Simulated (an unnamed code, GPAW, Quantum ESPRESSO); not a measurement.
# Angle-resolved view of bilayer AB-type graphene, part 5 of 8

Wanted: the bands by layer, the work function or ionisation potential, and valence spectra of bilayer AB-type graphene.

What experiments report for this system:
- Band energy, crossing of 2p-pi and 2p-sigma bands, below Fermi level: 5.8 eV (UPS, He I; as-grown CVD bilayer on CuNi(111); UPS peak, not momentum resolved; band crossing assigned from literature; bilayer on metal substrate). “Chemically Induced Transformation of CVD-Grown Bilayer Graphene into Single Layer Diamond”, 2019, arxiv:1901.02131.
- Work function, 2 ML region (tentatively 3x3-like interface): 4.42 eV (threshold X-PEEM, erfc fit, Schottky corrected; furnace (CCS) grown on 6H-SiC(000-1), 2 ML region; local region on SiC; value depends on interface chemical state and charge transfer; interface assignment tentative; Schottky-corrected threshold). “Microscopic correlation between chemical and electronic states in epitaxial graphene on SiC(000-1)”, 2011, arxiv:1104.1359.
- Band energy, splitting of the two pi bands at M, lower two branches (uncovered regions): 0.38 eV (ARPES; bilayer graphene on SiC half covered by 1H-TaSe2; 10 K; Lower two branches in a spectrum showing two sets of pi bands; assigned by comparison with as-grown graphene; doped by SiC substrate). “Controlling structure and interfacial interaction of monolayer TaSe2 on bilayer graphene”, 2024, pmc:11018566.

unnamed code, Quantum ESPRESSO 7.5 and GPAW 26.7.0; DFT, LDA, plane-wave PAW, default files, scalar-relativistic (the session's first sound run).

So far, work function, upper face (eV): step 3 (relaxing the atoms, LDA) 4.55; step 4 (bands by layer, LDA) 4.55; step 6 (Quantum ESPRESSO: planar potential) 4.56.

### 7. Projected DOS and spectra

Level of this step: DFT, LDA, plane waves, ultrasoft GBRV pseudopotentials, scalar-relativistic (Quantum ESPRESSO).

projwfc.x splits the states by atom and shell, which the spectra need, since each shell has its own cross section.

Contents of projwfc.in:

```
&projwfc
  prefix = 'pes'
  outdir = './tmp'
  filpdos = 'pes'
  ngauss = 0
  degauss = 0.01102
  DeltaE = 0.05
  Emin = -30.38
  Emax = 11.62
/
```

The run is started by

```sh
$ OMP_NUM_THREADS=1 mpirun -n 8 projwfc.x -in projwfc.in > projwfc.out
```

The log of the run:

```text
[banner, memory and clock lines left out]
Program PROJWFC v.7.5 starts

          URL

     ./tmp/pes.save/

     IMPORTANT: XC functional enforced from input :
     Exchange-correlation= PZ
                           (   1   1   0   0   0   0   0)
     Any further DFT definition will be discarded
     Please, verify this is what you really want

     negative rho (up, down):  1.197E-04 0.000E+00

     Gaussian broadening (read from input): ngauss,degauss=   0    0.011020

     Calling projwave ....
     one sub-group per band group will be used

     linear algebra parallelized on   4 procs

  Problem Sizes
  natomwfc =           16
  nx       =            8
  nbnd     =           16
  nkstot   =           37
  npwx     =          357
  nkb      =           32

     Atomic states used for projection
     (read from pseudopotential files):

     state #   1: atom   1 (C  ), wfc  1 (l=0 m= 1)
     state #   2: atom   1 (C  ), wfc  2 (l=1 m= 1)
     state #   3: atom   1 (C  ), wfc  2 (l=1 m= 2)
     state #   4: atom   1 (C  ), wfc  2 (l=1 m= 3)
     state #   5: atom   2 (C  ), wfc  1 (l=0 m= 1)
     state #   6: atom   2 (C  ), wfc  2 (l=1 m= 1)
     state #   7: atom   2 (C  ), wfc  2 (l=1 m= 2)
     state #   8: atom   2 (C  ), wfc  2 (l=1 m= 3)
     state #   9: atom   3 (C  ), wfc  1 (l=0 m= 1)
     state #  10: atom   3 (C  ), wfc  2 (l=1 m= 1)
     state #  11: atom   3 (C  ), wfc  2 (l=1 m= 2)
     state #  12: atom   3 (C  ), wfc  2 (l=1 m= 3)
     state #  13: atom   4 (C  ), wfc  1 (l=0 m= 1)
     state #  14: atom   4 (C  ), wfc  2 (l=1 m= 1)
     state #  15: atom   4 (C  ), wfc  2 (l=1 m= 2)
     state #  16: atom   4 (C  ), wfc  2 (l=1 m= 3)

 k =   0.0000000000  0.0000000000  0.0000000000
==== e(   1) =   -19.98429 eV ====
     psi = 0.245*[#   5]+0.245*[#   9]+0.244*[#   1]+0.244*[#  13]+0.001*[#   2]
          +0.001*[#   6]+0.001*[#  10]+0.001*[#  14]
    |psi|^2 = 0.982
==== e(   2) =   -19.70714 eV ====
     psi = 0.246*[#   5]+0.246*[#   9]+0.246*[#   1]+0.246*[#  13]+0.001*[#   2]
          +0.001*[#   6]+0.001*[#  10]+0.001*[#  14]
    |psi|^2 = 0.989
==== e(   3) =    -8.85237 eV ====
     psi = 0.240*[#   6]+0.240*[#  10]+0.238*[#   2]+0.238*[#  14]+0.001*[#   1]
          +0.001*[#   5]+0.001*[#   9]+0.001*[#  13]
    |psi|^2 = 0.960
==== e(   4) =    -7.41506 eV ====
     psi = 0.241*[#   2]+0.241*[#  14]+0.240*[#   6]+0.240*[#  10]+0.001*[#   1]
          +0.001*[#   5]+0.001*[#   9]+0.001*[#  13]
    |psi|^2 = 0.968
==== e(   5) =    -3.38153 eV ====
     psi = 0.125*[#   7]+0.125*[#   8]+0.125*[#  11]+0.125*[#  12]+0.124*[#   3]
          +0.124*[#   4]+0.124*[#  15]+0.124*[#  16]
    |psi|^2 = 0.997
==== e(   6) =    -3.38153 eV ====
     psi = 0.125*[#   7]+0.125*[#   8]+0.125*[#  11]+0.125*[#  12]+0.124*[#   3]
          +0.124*[#   4]+0.124*[#  15]+0.124*[#  16]
    |psi|^2 = 0.997
==== e(   7) =    -3.36266 eV ====
     psi = 0.125*[#   3]+0.125*[#   4]+0.125*[#  15]+0.125*[#  16]+0.124*[#   7]
          +0.124*[#   8]+0.124*[#  11]+0.124*[#  12]
    |psi|^2 = 0.997
==== e(   8) =    -3.36266 eV ====
     psi = 0.125*[#   3]+0.125*[#   4]+0.125*[#  15]+0.125*[#  16]+0.124*[#   7]
          +0.124*[#   8]+0.124*[#  11]+0.124*[#  12]
    |psi|^2 = 0.997
==== e(   9) =     3.16744 eV ====
     psi = 0.002*[#   1]+0.002*[#   5]+0.002*[#   9]+0.002*[#  13]+0.002*[#   2]
          +0.002*[#  14]+0.002*[#   6]+0.002*[#  10]
    |psi|^2 = 0.015
==== e(  10) =     3.66472 eV ====
     psi = 0.005*[#   2]+0.005*[#   6]+0.005*[#  10]+0.005*[#  14]
    |psi|^2 = 0.022
==== e(  11) =     4.29473 eV ====

    |psi|^2 = 0.003
==== e(  12) =     5.75366 eV ====
     psi = 0.002*[#   2]+0.002*[#   6]+0.002*[#  10]+0.002*[#  14]
    |psi|^2 = 0.008
==== e(  13) =     6.40425 eV ====
     psi = 0.001*[#   6]+0.001*[#  10]+0.001*[#   2]+0.001*[#  14]+0.001*[#   1]
          +0.001*[#   5]+0.001*[#   9]+0.001*[#  13]
    |psi|^2 = 0.009
==== e(  14) =     8.06020 eV ====
     psi = 0.119*[#   7]+0.119*[#   8]+0.119*[#  11]+0.119*[#  12]+0.119*[#   3]
          +0.119*[#   4]+0.119*[#  15]+0.119*[#  16]
    |psi|^2 = 0.951
==== e(  15) =     8.06020 eV ====
     psi = 0.119*[#   7]+0.119*[#   8]+0.119*[#  11]+0.119*[#  12]+0.119*[#   3]
          +0.119*[#   4]+0.119*[#  15]+0.119*[#  16]
    |psi|^2 = 0.951
==== e(  16) =     8.10899 eV ====
     psi = 0.120*[#   3]+0.120*[#   4]+0.120*[#  15]+0.120*[#  16]+0.118*[#   7]
          +0.118*[#   8]+0.118*[#  11]+0.118*[#  12]
    |psi|^2 = 0.952

 k =   0.0000000000  0.0641500299  0.0000000000
[...]
psi = 0.238*[#   5]+0.238*[#   9]+0.237*[#   1]+0.237*[#  13]+0.004*[#   3]
          +0.004*[#   4]+0.004*[#   7]+0.004*[#   8]+0.004*[#  11]+0.004*[#  12]
          +0.004*[#  15]+0.004*[#  16]+0.001*[#   2]+0.001*[#   6]+0.001*[#  10]
          +0.001*[#  14]
[...]
psi = 0.240*[#   5]+0.240*[#   9]+0.240*[#   1]+0.240*[#  13]+0.003*[#   3]
          +0.003*[#   4]+0.003*[#   7]+0.003*[#   8]+0.003*[#  11]+0.003*[#  12]
          +0.003*[#  15]+0.003*[#  16]
[...]
psi = 0.240*[#   6]+0.240*[#  10]+0.238*[#   2]+0.238*[#  14]+0.001*[#   1]
          +0.001*[#   5]+0.001*[#   9]+0.001*[#  13]
[...]
+0.001*[#   5]+0.001*[#   9]+0.001*[#  13]
[...]
+0.122*[#   4]+0.122*[#  15]+0.122*[#  16]+0.004*[#   5]+0.004*[#   9]
          +0.004*[#   1]+0.004*[#  13]
[...]
+0.123*[#   8]+0.123*[#  11]+0.123*[#  12]+0.004*[#   1]+0.004*[#   5]
          +0.004*[#   9]+0.004*[#  13]
[...]
+0.124*[#   4]+0.124*[#  15]+0.124*[#  16]
[...]
psi = 0.005*[#   6]+0.005*[#  10]+0.005*[#   2]+0.005*[#  14]
[...]
psi = 0.002*[#   2]+0.002*[#   6]+0.002*[#  10]+0.002*[#  14]
[...]
+0.114*[#   4]+0.114*[#  15]+0.114*[#  16]+0.007*[#   1]+0.007*[#  13]
          +0.006*[#   5]+0.006*[#   9]
[...]
+0.111*[#   8]+0.111*[#  11]+0.111*[#  12]+0.008*[#   5]+0.008*[#   9]
          +0.007*[#   1]+0.007*[#  13]
[...]
k =   0.0000000000  0.1283000598  0.0000000000
[...]
+0.012*[#   4]+0.012*[#   7]+0.012*[#   8]+0.012*[#  11]+0.012*[#  12]
          +0.012*[#  15]+0.012*[#  16]
[...]
+0.011*[#   4]+0.011*[#   7]+0.011*[#   8]+0.011*[#  11]+0.011*[#  12]
          +0.011*[#  15]+0.011*[#  16]
[...]
psi = 0.241*[#   6]+0.241*[#  10]+0.239*[#   2]+0.239*[#  14]
[...]
psi = 0.243*[#   2]+0.243*[#  14]+0.242*[#   6]+0.242*[#  10]
[...]
+0.026*[#   5]+0.026*[#   9]
[...]
psi = 0.001*[#   6]+0.001*[#  10]
[...]
+0.001*[#  10]
[...]
+0.001*[#  14]
[...]
+0.004*[#  14]
[...]
k =   0.0000000000  0.2566001195  0.0000000000
[...]
psi = 0.246*[#   6]+0.246*[#  10]+0.243*[#   2]+0.243*[#  14]
[...]
psi = 0.247*[#   2]+0.247*[#  14]+0.245*[#   6]+0.245*[#  10]
[...]
+0.004*[#  12]
[...]
+0.013*[#  12]
[...]
+0.032*[#  16]
[...]
+0.028*[#  16]
[...]
k =   0.0000000000  0.3207501494  0.0000000000
[...]
psi = 0.248*[#   6]+0.248*[#  10]+0.245*[#   2]+0.245*[#  14]
[...]
psi = 0.249*[#   2]+0.249*[#  14]+0.246*[#   6]+0.246*[#  10]
[...]
psi = 0.177*[#   6]+0.177*[#  10]+0.161*[#   2]+0.161*[#  14]
[...]
psi = 0.076*[#   2]+0.076*[#  14]+0.056*[#   6]+0.056*[#  10]
[...]
+0.002*[#  10]
[...]
+0.045*[#  11]+0.045*[#  12]+0.002*[#   2]+0.002*[#  14]
[...]
+0.002*[#  14]
[...]
k =   0.0000000000  0.3849001793  0.0000000000
[...]
+0.002*[#  12]
[...]
+0.001*[#  10]
[...]
k =   0.0000000000  0.4490502092  0.0000000000
[...]
+0.001*[#  13]
[...]
k =   0.0000000000  0.5132002391  0.0000000000
[...]
k =   0.0000000000 -0.5773502689  0.0000000000
[...]
+0.002*[#  16]
[...]
+0.002*[#  10]
[...]
k =   0.0555555556  0.0962250448  0.0000000000
[...]
k =   0.0555555556  0.1603750747  0.0000000000
[...]
psi = 0.001*[#   6]+0.001*[#  10]
[...]
+0.001*[#  10]
[...]
+0.035*[#   5]+0.035*[#   9]+0.002*[#   6]+0.002*[#  10]
[...]
k =   0.0555555556  0.2245251046  0.0000000000
[...]
psi = 0.002*[#   6]+0.002*[#  10]
[...]
k =   0.0555555556  0.2886751345  0.0000000000
[...]
k =   0.0555555556  0.3528251644  0.0000000000
[...]
+0.045*[#  15]+0.045*[#  16]+0.001*[#   2]+0.001*[#  14]
[...]
k =   0.0555555556  0.4169751942  0.0000000000
[...]
psi = 0.001*[#   6]+0.001*[#  10]
[...]
+0.002*[#  10]
[...]
+0.003*[#  15]+0.003*[#  16]+0.001*[#   2]+0.001*[#  14]
[...]
+0.028*[#  11]+0.028*[#  12]+0.002*[#   2]+0.002*[#  14]
[...]
+0.009*[#  15]+0.009*[#  16]+0.001*[#   2]+0.001*[#  14]
[...]
+0.001*[#   9]
[...]
+0.002*[#  16]
[...]
+0.001*[#   4]+0.001*[#  15]+0.001*[#  16]
[...]
+0.003*[#   9]
[...]
+0.047*[#   5]+0.047*[#   9]+0.001*[#   2]+0.001*[#  14]
[...]
+0.002*[#  12]+0.002*[#  15]+0.002*[#  16]
[...]
psi = 0.001*[#   2]+0.001*[#  14]
[...]
+0.001*[#   8]+0.001*[#  11]+0.001*[#  12]
[...]
k =   0.1666666667  0.4169751942  0.0000000000
[...]
+0.001*[#  12]+0.001*[#  15]+0.001*[#  16]
[...]
psi = 0.001*[#   1]+0.001*[#  13]
[...]
k =   0.1666666667  0.4811252241  0.0000000000
[...]
+0.001*[#   4]+0.001*[#  15]+0.001*[#  16]
[...]
k =   0.1666666667  0.5452752540  0.0000000000
[...]
+0.001*[#  13]
[...]
k =   0.2222222222  0.3849001793  0.0000000000
[...]
+0.001*[#  12]+0.001*[#  15]+0.001*[#  16]
[...]
k =   0.2222222222  0.4490502092  0.0000000000
[...]
psi = 0.003*[#   1]+0.003*[#  13]
[...]
k =   0.2222222222  0.5132002391  0.0000000000
[...]
+0.001*[#  15]+0.001*[#  16]+0.001*[#   6]+0.001*[#  10]
[...]
+0.002*[#  10]
[...]
psi = 0.002*[#   1]+0.002*[#  13]
[...]
k =   0.2222222222  0.5773502689  0.0000000000
[...]
psi = 0.329*[#   2]+0.329*[#  14]+0.169*[#   6]+0.169*[#  10]
[...]
psi = 0.324*[#   6]+0.324*[#  10]+0.162*[#   2]+0.162*[#  14]
[...]
psi = 0.309*[#   2]+0.309*[#  14]+0.182*[#   6]+0.182*[#  10]
[...]
+0.003*[#  15]+0.003*[#  16]+0.001*[#   6]+0.001*[#  10]
[...]
+0.002*[#  16]
[...]
+0.006*[#   8]+0.006*[#  11]+0.006*[#  12]+0.002*[#   3]+0.002*[#   4]
          +0.002*[#  15]+0.002*[#  16]
[...]
+0.004*[#   4]+0.004*[#  15]+0.004*[#  16]+0.001*[#   7]+0.001*[#   8]
          +0.001*[#  11]+0.001*[#  12]
[...]
k =   0.2777777778  0.4811252241  0.0000000000
[...]
+0.066*[#   4]+0.066*[#  15]+0.066*[#  16]+0.064*[#   7]+0.064*[#   8]
          +0.064*[#  11]+0.064*[#  12]
[...]
psi = 0.121*[#   1]+0.121*[#  13]+0.119*[#   5]+0.119*[#   9]+0.064*[#   7]
          +0.064*[#   8]+0.064*[#  11]+0.064*[#  12]+0.063*[#   3]+0.063*[#   4]
          +0.063*[#  15]+0.063*[#  16]
[...]
psi = 0.094*[#   5]+0.094*[#   9]+0.090*[#   1]+0.090*[#  13]+0.079*[#   3]
          +0.079*[#   4]+0.079*[#  15]+0.079*[#  16]+0.078*[#   7]+0.078*[#   8]
          +0.078*[#  11]+0.078*[#  12]
[...]
psi = 0.094*[#   1]+0.094*[#  13]+0.090*[#   5]+0.090*[#   9]+0.079*[#   7]
          +0.079*[#   8]+0.079*[#  11]+0.079*[#  12]+0.078*[#   3]+0.078*[#   4]
          +0.078*[#  15]+0.078*[#  16]
[...]
psi = 0.117*[#   3]+0.117*[#   4]+0.117*[#  15]+0.117*[#  16]+0.114*[#   7]
          +0.114*[#   8]+0.114*[#  11]+0.114*[#  12]+0.020*[#   5]+0.020*[#   9]
          +0.013*[#   1]+0.013*[#  13]
[...]
psi = 0.116*[#   7]+0.116*[#   8]+0.116*[#  11]+0.116*[#  12]+0.113*[#   3]
          +0.113*[#   4]+0.113*[#  15]+0.113*[#  16]+0.021*[#   1]+0.021*[#  13]
          +0.014*[#   5]+0.014*[#   9]
[...]
==== e(   7) =    -2.65456 eV ====
     psi = 0.267*[#   6]+0.267*[#  10]+0.230*[#   2]+0.230*[#  14]
    |psi|^2 = 0.995
==== e(   8) =    -1.70530 eV ====
     psi = 0.271*[#   2]+0.271*[#  14]+0.227*[#   6]+0.227*[#  10]
    |psi|^2 = 0.996
==== e(   9) =     1.19134 eV ====
     psi = 0.263*[#   2]+0.263*[#  14]+0.229*[#   6]+0.229*[#  10]
    |psi|^2 = 0.984
==== e(  10) =     1.68831 eV ====
     psi = 0.268*[#   6]+0.268*[#  10]+0.224*[#   2]+0.224*[#  14]
    |psi|^2 = 0.985
==== e(  11) =    10.07775 eV ====
     psi = 0.008*[#   1]+0.008*[#  13]+0.001*[#   7]+0.001*[#   8]+0.001*[#  11]
          +0.001*[#  12]
    |psi|^2 = 0.023
==== e(  12) =    10.39062 eV ====
     psi = 0.005*[#   1]+0.005*[#   5]+0.005*[#   9]+0.005*[#  13]
    |psi|^2 = 0.028
==== e(  13) =    10.57653 eV ====
     psi = 0.009*[#   1]+0.009*[#  13]+0.002*[#   7]+0.002*[#   8]+0.002*[#  11]
          +0.002*[#  12]+0.002*[#   2]+0.002*[#  14]
    |psi|^2 = 0.032
==== e(  14) =    11.92466 eV ====
     psi = 0.026*[#   1]+0.026*[#  13]+0.011*[#   7]+0.011*[#   8]+0.011*[#  11]
          +0.011*[#  12]+0.002*[#   5]+0.002*[#   9]
    |psi|^2 = 0.100
==== e(  15
```

Numbers from this step:

| Quantity | Value |
| --- | --- |
| share of occupied states in no projected shell | 0.005 of the occupied states in the window |
| DOS at the Fermi level | 0.0852 states/eV/cell |

This run's widths, added to any smearing of the DOS itself: Gaussian 0.3 eV, Lorentzian 0.05 eV plus 0.08 an eV of depth. The intensity by binding energy, zero at the Fermi level; values in % of the maximum within 13 eV:

| binding energy (eV) | 21.2 eV | 150 eV | 400 eV | 1486.7 eV | 9251.7 eV |
| --- | --- | --- | --- | --- | --- |
| 0 | 4.24 | 4.41 | 3.39 | 2.04 | 1.65 |
| 2 | 44.4 | 37.9 | 22.4 | 7.48 | 3.16 |
| 4 | 73.1 | 64.7 | 41.2 | 17.1 | 10.1 |
| 6 | 94.6 | 91.7 | 67.3 | 37.7 | 29.2 |
| 8 | 61.2 | 77.4 | 74.8 | 59.0 | 54.3 |
| 10 | 34.2 | 64.6 | 76.8 | 70.9 | 69.0 |
| 12 | - | 74.0 | 99.2 | 98.1 | 97.6 |
| 14 | - | 84.2 | 124 | 129 | 130 |
| 16 | - | 87.5 | 133 | 140 | 142 |
| 18 | - | 86.1 | 137 | 146 | 149 |
| 20 | - | 24.9 | 40.3 | 43.5 | 44.4 |

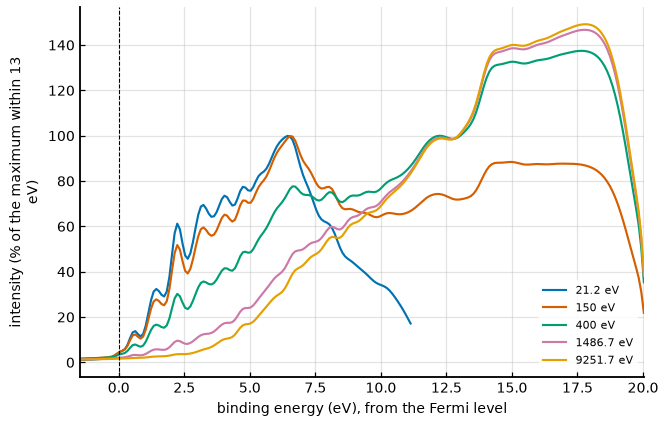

Intensity, plotted against binding energy.

Spectra as before, but with a recipe of its own (widths, and in some runs the light), which changes peak heights and what is resolved: Gaussian 0.3 eV, Lorentzian 0.05 eV plus 0.08 times the binding energy, linear light, analyser at 30°, emission 0° from the normal, Fermi edge at 20 K; some photon energies differ too.

(Continued in part 6 of 8.)

[Logs are printed without paths, hosts, clocks, repeated set-up lines and the standing remarks that a program may print on its own settings, such as how far it seeks lower states.]

[Hosts, paths, dates, database ids (printed as entryN), source tags and the programs' standing remarks are cut or masked in the printed files.]

[Maps of the electrostatic potential energy from the unnamed code leave out the sawtooth potential of an applied field or a dipole correction, so their vacuum need not be flat; work functions include it.]
